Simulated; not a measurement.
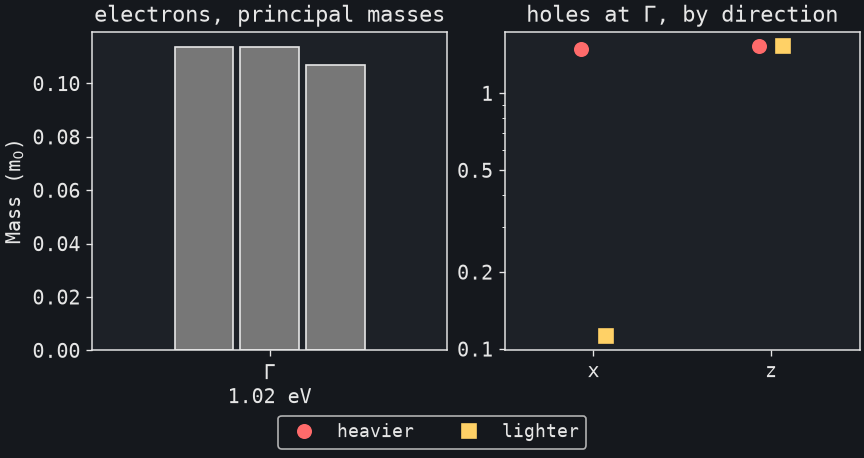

Effective masses at the band extrema of wurtzite CdS, space group P6_3mc, 4 atoms in the cell, in a cell relaxed beforehand (a = 4.074 Å, c = 6.638 Å (hexagonal axes)), in units of the free-electron mass, from finite differences of the levels. Left, the three principal masses of each conduction valley, with its energy above the valence top; right, the masses of the bands that meet at the valence top.

LDA, all-electron LAPW, no spin polarisation, no spin-orbit coupling, 6×6×4 k mesh, fixed occupations.

Question: What are the masses of the lowest valley?

Answer: It lies at Γ, 1.02 eV above the valence top, with one mass of 0.107 and two of 0.114. Its 1 equivalent valley gives a density-of-states mass N^(2/3) (m1 m2 m3)^(1/3) = 0.111.

Question: How do the hole masses depend on direction?

Answer: Along x (in the plane) 1.49 and 0.113; along z (along c) 1.53 and 1.53.

Not shown: a further valence band at Γ, 0.063 eV under the top. Spin-orbit coupling would mix bands so close.

LDA, GGA and most meta-GGA functionals understate gaps. Without spin-orbit coupling the bands that meet at the top aren't the heavy and light holes of experiment. An understated gap makes light masses too light.

Time and hardware: a run of the calculation behind this (4 atoms in its input) took 35 s of wall time on one thread of Arm Neoverse V2, with a peak memory of 0.35 GiB. The command was `dft run input.yaml --threads 1 --pin off --max-ram 3072MiB --backend cpu --events-out ev --progress --plain --runs-dir out`. The host was shared, and the program was a development build.
